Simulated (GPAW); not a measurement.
# Momentum dependence of losses in Na

Na (space group Im3̄m, No. 229), a = 4.282 Å. GPAW computed the loss function with PBE in the random-phase approximation, with local fields, on 14 × 14 × 14 k-points and with Lorentzian lines of 0.30 eV full width. Each curve belongs to one momentum that the fast electron hands over, and is widened by a Gaussian of 0.8 eV, much as a spectrometer would do.

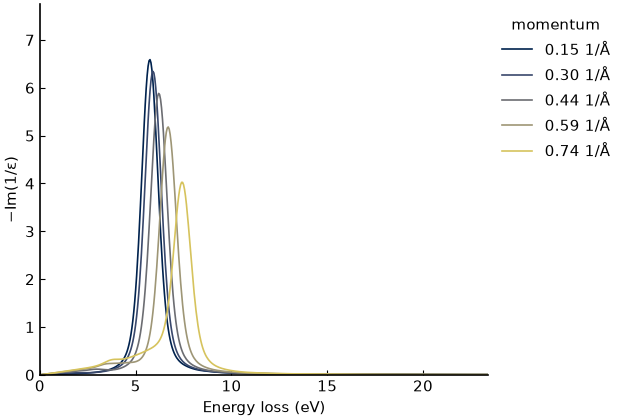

| momentum (1/Å) | highest point (eV) | its height |
| --- | --- | --- |
| 0.15 | 5.8 | 6.59 |
| 0.30 | 5.9 | 6.34 |
| 0.44 | 6.2 | 5.88 |
| 0.59 | 6.7 | 5.18 |
| 0.74 | 7.4 | 4.02 |

The highest point moves up with momentum, from 5.8 to 7.4 eV. Its height falls with each step. The momentum points along a face diagonal of the cube.

The run also holds a curve at 0.89 1/Å, not shown here.

Measured cost of this study's runs, whether or not they are used above (GPAW, PBE, Na, 1 atom, cutoff 500 eV), all on 1 thread of Arm Neoverse V2, shared host:

| run | k-mesh | local-field cutoff | wall time |
| --- | --- | --- | --- |
| SCF | 7×7×7 | – | 2.2 s |
| states at fixed density | 14×14×14 | – | 76 s |
| loss spectrum | 14×14×14 | 50 eV | 84 s |

Each time is that of one step. Some steps read the files of earlier runs, which need not all be listed here.
